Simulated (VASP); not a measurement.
# Bands of PtS₂ along high-symmetry lines by LDA, PBE and r²SCAN

PtS₂ in the trigonal space group P3̄m1; a = 3.543 Å and c = 5.039 Å. The same cell and path were run with LDA, PBE and r²SCAN in VASP. Each set has its zero at its own valence-band top.

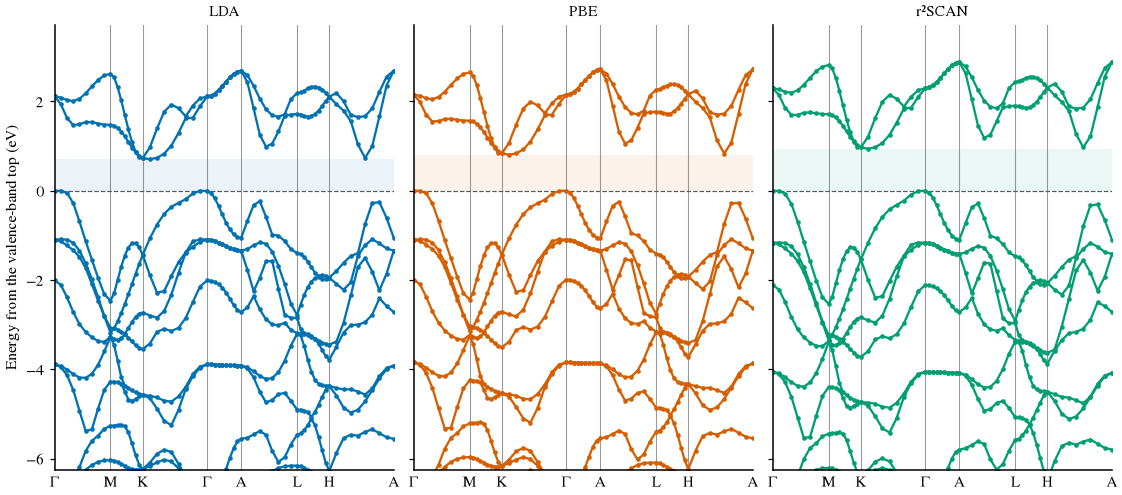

| functional | gap on the path (eV) | smallest vertical gap (eV) | valence top | conduction bottom |
| --- | --- | --- | --- | --- |
| LDA | 0.71 | 1.27 | between Γ and M (about 11 % of the way from Γ) | between K and Γ (about 11 % of the way from K) |
| PBE | 0.81 | 1.36 | Γ | between K and Γ (about 11 % of the way from K) |
| r²SCAN | 0.94 | 1.55 | Γ | between K and Γ (about 11 % of the way from K) |

r²SCAN gives the widest gap on this path, 0.94 eV, and LDA the narrowest, 0.71 eV: 0.23 eV apart. The place of a band edge changes with the functional, as the table shows. The run leaves out spin–orbit coupling, which for Pt splits and shifts bands noticeably.

Values given without a source come from calculations.

What the underlying runs cost (VASP, SCF and bands, PtS2, 3 atoms, k-mesh 9×9×4, cutoff 350 eV), all on 4 MPI ranks of AMD EPYC 7R43 (Zen 3), shared host:

| level | wall time |
| --- | --- |
| LDA | 15 s |
| PBE | 17 s |
| r2SCAN | 66 s |
